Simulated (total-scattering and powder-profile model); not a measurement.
# Thermal motion in the pair distribution function of MnB

MnB, orthorhombic, space group Pnma (No. 62), a = 5.563 Å, b = 2.977 Å and c = 4.147 Å. G(r) was computed for X-rays from the same positions with three strengths of thermal motion, and cut at Q = 24 Å⁻¹.

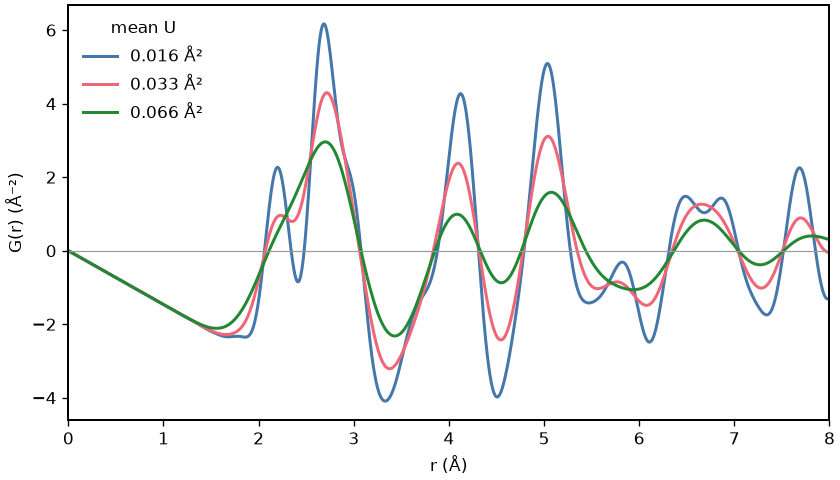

The highest peak shown, at 2.69 Å, sinks from 6.2 to 3.0 Å⁻² as the mean square displacement of the atoms (along one direction) goes from 0.016 to 0.066 Å². A pair's distance spreads by the displacements of both atoms, so its peak has the variance Uᵢ + Uⱼ; the number of pairs, and with it the area, stays. The model lets near neighbours move partly together, which keeps the first peaks sharper than the far ones.
